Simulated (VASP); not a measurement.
# CsAuBr₃: electron bands

CsAuBr₃, tetragonal, space group I4/mmm (No. 139); a = 7.810 Å and c = 11.461 Å. The plot shows bands taken from an r²SCAN calculation by VASP (3 × 3 × 3 k-points). Dots are the computed points. Zero is the top of the valence band.

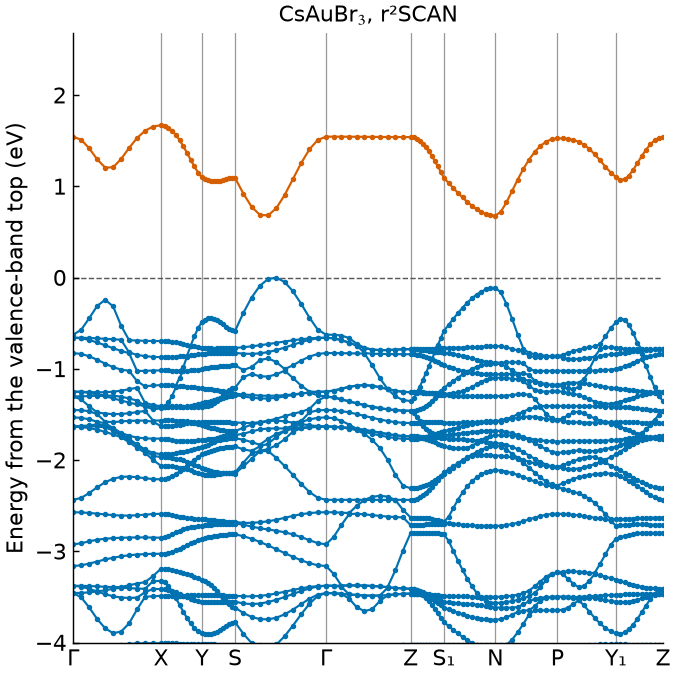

## Questions

1. Where on the path does the valence band peak?
2. Where is the bottom of the conduction band?
3. Is the gap on this path direct, and how large is it?

## Answers

1. Between S and Γ (about 45 % of the way from S).
2. At N. Another minimum, between S and Γ (about 36 % of the way from S), lies only 4 meV higher.
3. Indirect, 0.68 eV; the smallest vertical gap is 0.70 eV.

The run leaves out spin–orbit coupling, which for Au splits and shifts bands noticeably.

Cost of the run (VASP, SCF and bands, r2SCAN, CsAuBr3, 10 atoms, k-mesh 3×3×3, cutoff 400 eV): 5.2 min of wall time on 8 MPI ranks of Intel Xeon 6975P-C (Granite Rapids), shared host.
